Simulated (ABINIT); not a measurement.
# Optical-spectrum calculation of Na₂S (part 1 of 2)

System: Na₂S (Fm-3m, 3 atoms in the cell).
Method: Kohn-Sham DFT of a periodic cell, PBE, PseudoDojo NC SR PBE v0.5 standard, no spin polarisation (ABINIT 10.8.3).

The structure derives from an entry of the Crystallography Open Database.

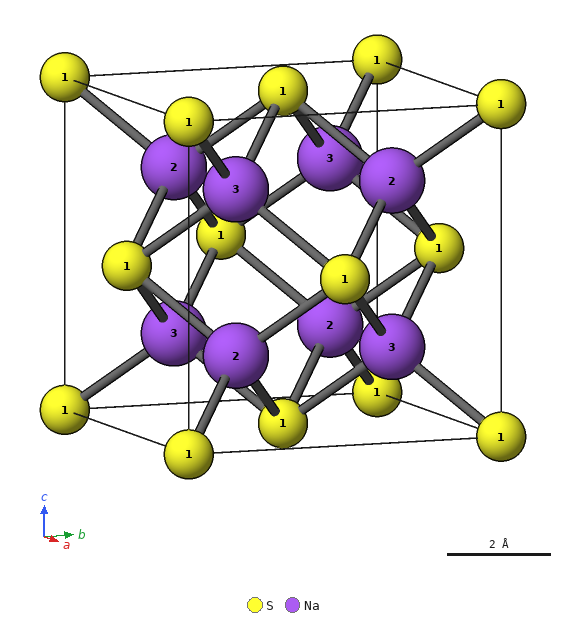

The input geometry (ball-and-stick view of the cell 4 times as large as that of the calculation, set on its symmetry axes, seen slightly off an axis; atoms are numbered from 1 in the order of the input). Near neighbours in the crystal (not all of them lie inside the picture): S has 8 Na at 2.85 Å; Na has 4 S at 2.85 Å.

## Input
```
ndtset 3

pp_dirpath "./"
pseudos "S.upf, Na.upf"

acell 4.6463988006 4.6463988006 4.6463988006 Angstrom
rprim
     0.0000000000     0.7071067812     0.7071067812
     0.7071067812     0.0000000000     0.7071067812
     0.7071067812     0.7071067812     0.0000000000
ntypat 2
znucl 16 11
natom 3
typat 1 2 2
chkprim 0
chksymtnons 0
tolsym 1.0e-6
xred
            0.0            0.0            0.0
            3/4            3/4            3/4
            1/4            1/4            1/4

ecut 44.0
ecutsm 0.5

ngkpt 6 6 6
nshiftk 4
shiftk
     0.5000000000     0.5000000000     0.5000000000
     0.5000000000     0.0000000000     0.0000000000
     0.0000000000     0.5000000000     0.0000000000
     0.0000000000     0.0000000000     0.5000000000
istwfk *1

ixc 11

occopt 1

nstep 80
diemac 6.0

iomode 3
prteig 0
prtebands 0

nband1 12
tolvrs1 1.0e-12
prtden1 1
prtwf1 0
kptopt1 1

iscf2 -2
getden2 1
nband2 22
nbdbuf2 4
tolwfr2 1.0e-12
nstep2 120
prtden2 0
kptopt2 1

optdriver3 8
wfk_task3 "wfk_optics_fullbz"
getwfk3 2
nband3 18
kptopt3 1
prtevk3 1
inclvkb3 2
```

## File optic.abi
```
&FILES
 ddkfile_1 = 'runo_DS3_1_EVK.nc',
 ddkfile_2 = 'runo_DS3_2_EVK.nc',
 ddkfile_3 = 'runo_DS3_3_EVK.nc',
 wfkfile = 'runo_DS3_WFK.nc'
/
&PARAMETERS
 broadening = 0.007350,
 domega = 0.002,
 maxomega = 0.8,
 scissor = 0.018375,
 tolerance = 0.002
/
&COMPUTATIONS
 num_lin_comp = 1,
 lin_comp = 11,
 num_nonlin_comp = 0
/
```

Machine: 1 thread of Arm Neoverse V2, 24 GiB of memory available, shared host.

Launch command:
```bash
abinit run.abi > log 2>&1
optic optic.abi > optic.log 2>&1
```

## The program's output
```
.Version 10.8.3 of ABINIT
 DATASET    1 : space group Fm -3 m (#225); Bravais cF (face-center cubic)
================================================================================
 Values of the parameters that define the memory need for DATASET  1.
     intxc =       0    ionmov =       0      iscf =       7    lmnmax =       6
     lnmax =       6     mgfft =      54  mpssoang =       3    mqgrid =    3001
     natom =       3  nloc_mem =       1    nspden =       1   nspinor =       1
    nsppol =       1      nsym =      48    n1xccc =    2501    ntypat =       2
    occopt =       1   xclevel =       2
       mpw =        6696          nfft =      157464          nkpt =          28
================================================================================
================================================================================

 DATASET    2 : space group Fm -3 m (#225); Bravais cF (face-center cubic)
================================================================================
 Values of the parameters that define the memory need for DATASET  2.
     intxc =       0    ionmov =       0      iscf =      -2    lmnmax =       6
     lnmax =       6     mgfft =      54  mpssoang =       3    mqgrid =    3001
     natom =       3  nloc_mem =       1    nspden =       1   nspinor =       1
    nsppol =       1      nsym =      48    n1xccc =    2501    ntypat =       2
    occopt =       1   xclevel =       2
       mpw =        6696          nfft =      157464          nkpt =          28
================================================================================
================================================================================

 DATASET    3 : space group Fm -3 m (#225); Bravais cF (face-center cubic)
================================================================================
 Values of the parameters that define the memory need for DATASET  3.
     intxc =       0    ionmov =       0      iscf =       7    lmnmax =       6
     lnmax =       6     mgfft =      54  mpssoang =       3    mqgrid =    3001
     natom =       3  nloc_mem =       1    nspden =       1   nspinor =       1
    nsppol =       1      nsym =      48    n1xccc =    2501    ntypat =       2
    occopt =       1   xclevel =       2
       mpw =        6696          nfft =      157464          nkpt =          28
================================================================================
================================================================================

--------------------------------------------------------------------------------
------------- Echo of variables that govern the present computation ------------
--------------------------------------------------------------------------------
 -outvars: echo values of preprocessed input variables --------
            acell      8.7804212049E+00  8.7804212049E+00  8.7804212049E+00 Bohr
              amu      3.20660000E+01  2.29897680E+01
          chkprim           0
      chksymtnons           0
           diemac      6.00000000E+00
             ecut      4.40000000E+01 Hartree
           ecutsm      5.00000000E-01 Hartree
           getden1          0
           getden2          1
           getden3          0
           getwfk1          0
           getwfk2          0
           getwfk3          2
             iscf1          7
             iscf2         -2
             iscf3          7
              ixc          11
           jdtset        1    2    3
         kptrlatt        6   -6    6     -6    6    6     -6   -6    6
          kptrlen      7.45043445E+01
            natom           3
            nband1         12
            nband2         22
            nband3         18
           nbdbuf1          0
           nbdbuf2          4
           nbdbuf3          0
           ndtset           3
            ngfft          54      54      54
             nkpt          28
            nstep1         80
            nstep2        120
            nstep3         80
             nsym          48
           ntypat           2
        optdriver1          0
        optdriver2          0
        optdriver3          8
           prtden1          1
           prtden2          0
           prtden3          1
        prtebands           0
           prteig           0
           prtevk1          0
           prtevk2          0
           prtevk3          1
            prtwf1          0
            prtwf2          1
            prtwf3          1
            rprim      0.0000000000E+00  7.0710678120E-01  7.0710678120E-01
                       7.0710678120E-01  0.0000000000E+00  7.0710678120E-01
                       7.0710678120E-01  7.0710678120E-01  0.0000000000E+00
           shiftk      5.00000000E-01  5.00000000E-01  5.00000000E-01
          spgroup         225
           tolsym      1.00000000E-06
           tolvrs1     1.00000000E-12
           tolvrs2     0.00000000E+00
           tolvrs3     0.00000000E+00
           tolwfr1     0.00000000E+00
           tolwfr2     1.00000000E-12
           tolwfr3     0.00000000E+00
            typat      1  2  2
         wfk_task1          0
         wfk_task2          0
         wfk_task3          7
           xangst      0.0000000000E+00  0.0000000000E+00  0.0000000000E+00
                       4.9282501501E+00  4.9282501501E+00  4.9282501501E+00
                       1.6427500500E+00  1.6427500500E+00  1.6427500500E+00
            xcart      0.0000000000E+00  0.0000000000E+00  0.0000000000E+00
                       9.3130430636E+00  9.3130430636E+00  9.3130430636E+00
                       3.1043476879E+00  3.1043476879E+00  3.1043476879E+00
             xred      0.0000000000E+00  0.0000000000E+00  0.0000000000E+00
                       7.5000000000E-01  7.5000000000E-01  7.5000000000E-01
                       2.5000000000E-01  2.5000000000E-01  2.5000000000E-01
            znucl       16.00000   11.00000

================================================================================

 chkinp: Checking input parameters for consistency, jdtset=   1.

 chkinp: Checking input parameters for consistency, jdtset=   2.

 chkinp: Checking input parameters for consistency, jdtset=   3.

================================================================================
== DATASET  1 ==================================================================

--- !DatasetInfo
iteration_state: {dtset: 1, }
dimensions: {natom: 3, nkpt: 28, mband: 12, nsppol: 1, nspinor: 1, nspden: 1, mpw: 6696, }
cutoff_energies: {ecut:  44.0, pawecutdg:  -1.0, }
electrons: {nelect:   2.40000000E+01, charge:   0.00000000E+00, occopt:   1.00000000E+00, tsmear:   1.00000000E-02, }
meta: {optdriver: 0, ionmov: 0, optcell: 0, iscf: 7, paral_kgb: 0, }
...

 Exchange-correlation functional for the present dataset will be:
  GGA: Perdew-Burke-Ernzerhof functional - ixc=11
  J.P.Perdew, K.Burke, M.Ernzerhof, PRL 77, 3865 (1996)

 Real(R)+Recip(G) space primitive vectors, cartesian coordinates (Bohr,Bohr^-1):
 R(1)=  0.0000000  6.2086954  6.2086954  G(1)= -0.0805322  0.0805322  0.0805322
 R(2)=  6.2086954  0.0000000  6.2086954  G(2)=  0.0805322 -0.0805322  0.0805322
 R(3)=  6.2086954  6.2086954  0.0000000  G(3)=  0.0805322  0.0805322 -0.0805322
 Unit cell volume ucvol=  4.7866432E+02 bohr^3
 Angles (23,13,12)=  6.00000000E+01  6.00000000E+01  6.00000000E+01 degrees

 getcut: wavevector=  0.0000  0.0000  0.0000  ngfft=  54  54  54
         ecut(hartree)=     44.000   => boxcut(ratio)=   2.06033

--- Pseudopotential description ------------------------------------------------
- pspini: atom type   1  psp file is ./S.upf
  16.00000   6.00000  220131                  znucl, zion, pspdat
12 -101130 2 -1 1148                          pspcod,pspxc,lmax,lloc,mmax
     nproj     2     2     2

- pspini: atom type   2  psp file is ./Na.upf
  11.00000   9.00000  171031                  znucl, zion, pspdat
12 -101130 1 -1 1992                          pspcod,pspxc,lmax,lloc,mmax
     nproj     2     2     0

   6.66323478E+02                                ecore*ucvol(ha*bohr**3)
--------------------------------------------------------------------------------

================================================================================

--- !BeginCycle
iteration_state: {dtset: 1, }
solver: {iscf: 7, nstep: 80, nline: 4, wfoptalg: 0, }
tolerances: {tolvrs: 1.00E-12, }
...

     iter   Etot(hartree)      deltaE(h)  residm     vres2
 ETOT  1  -101.77024684809    -1.018E+02 7.278E-01 3.019E+02
 ETOT  2  -102.54951092110    -7.793E-01 1.968E-03 2.063E+01
 ETOT  3  -102.55074315732    -1.232E-03 1.083E-05 2.357E+00
 ETOT  4  -102.55076722730    -2.407E-05 1.186E-06 4.702E-01
 ETOT  5  -102.55082697797    -5.975E-05 2.971E-07 4.253E-02
 ETOT  6  -102.55082761300    -6.350E-07 2.860E-09 5.658E-03
 ETOT  7  -102.55082791368    -3.007E-07 1.827E-09 8.653E-04
 ETOT  8  -102.55082796184    -4.817E-08 1.742E-10 4.217E-06
 ETOT  9  -102.55082796198    -1.354E-10 2.048E-12 6.975E-07
 ETOT 10  -102.55082796200    -2.559E-11 7.289E-14 1.056E-09
 ETOT 11  -102.55082796201    -2.572E-12 6.996E-16 2.038E-11
 ETOT 12  -102.55082796201    -1.592E-12 1.077E-17 1.031E-13

 At SCF step   12       vres2   =  1.03E-13 < tolvrs=  1.00E-12 =>converged.

 Cartesian components of stress tensor (hartree/bohr^3)
  sigma(1 1)= -4.41674603E-08  sigma(3 2)=  0.00000000E+00
  sigma(2 2)= -4.41674603E-08  sigma(3 1)=  0.00000000E+00
  sigma(3 3)= -4.41674603E-08  sigma(2 1)=  0.00000000E+00
```

Time and hardware: the ABINIT run behind this (3 atoms in its input) took 3.8 min of wall time on one thread of Arm Neoverse V2. The machine was shared with other jobs, which can slow a run.
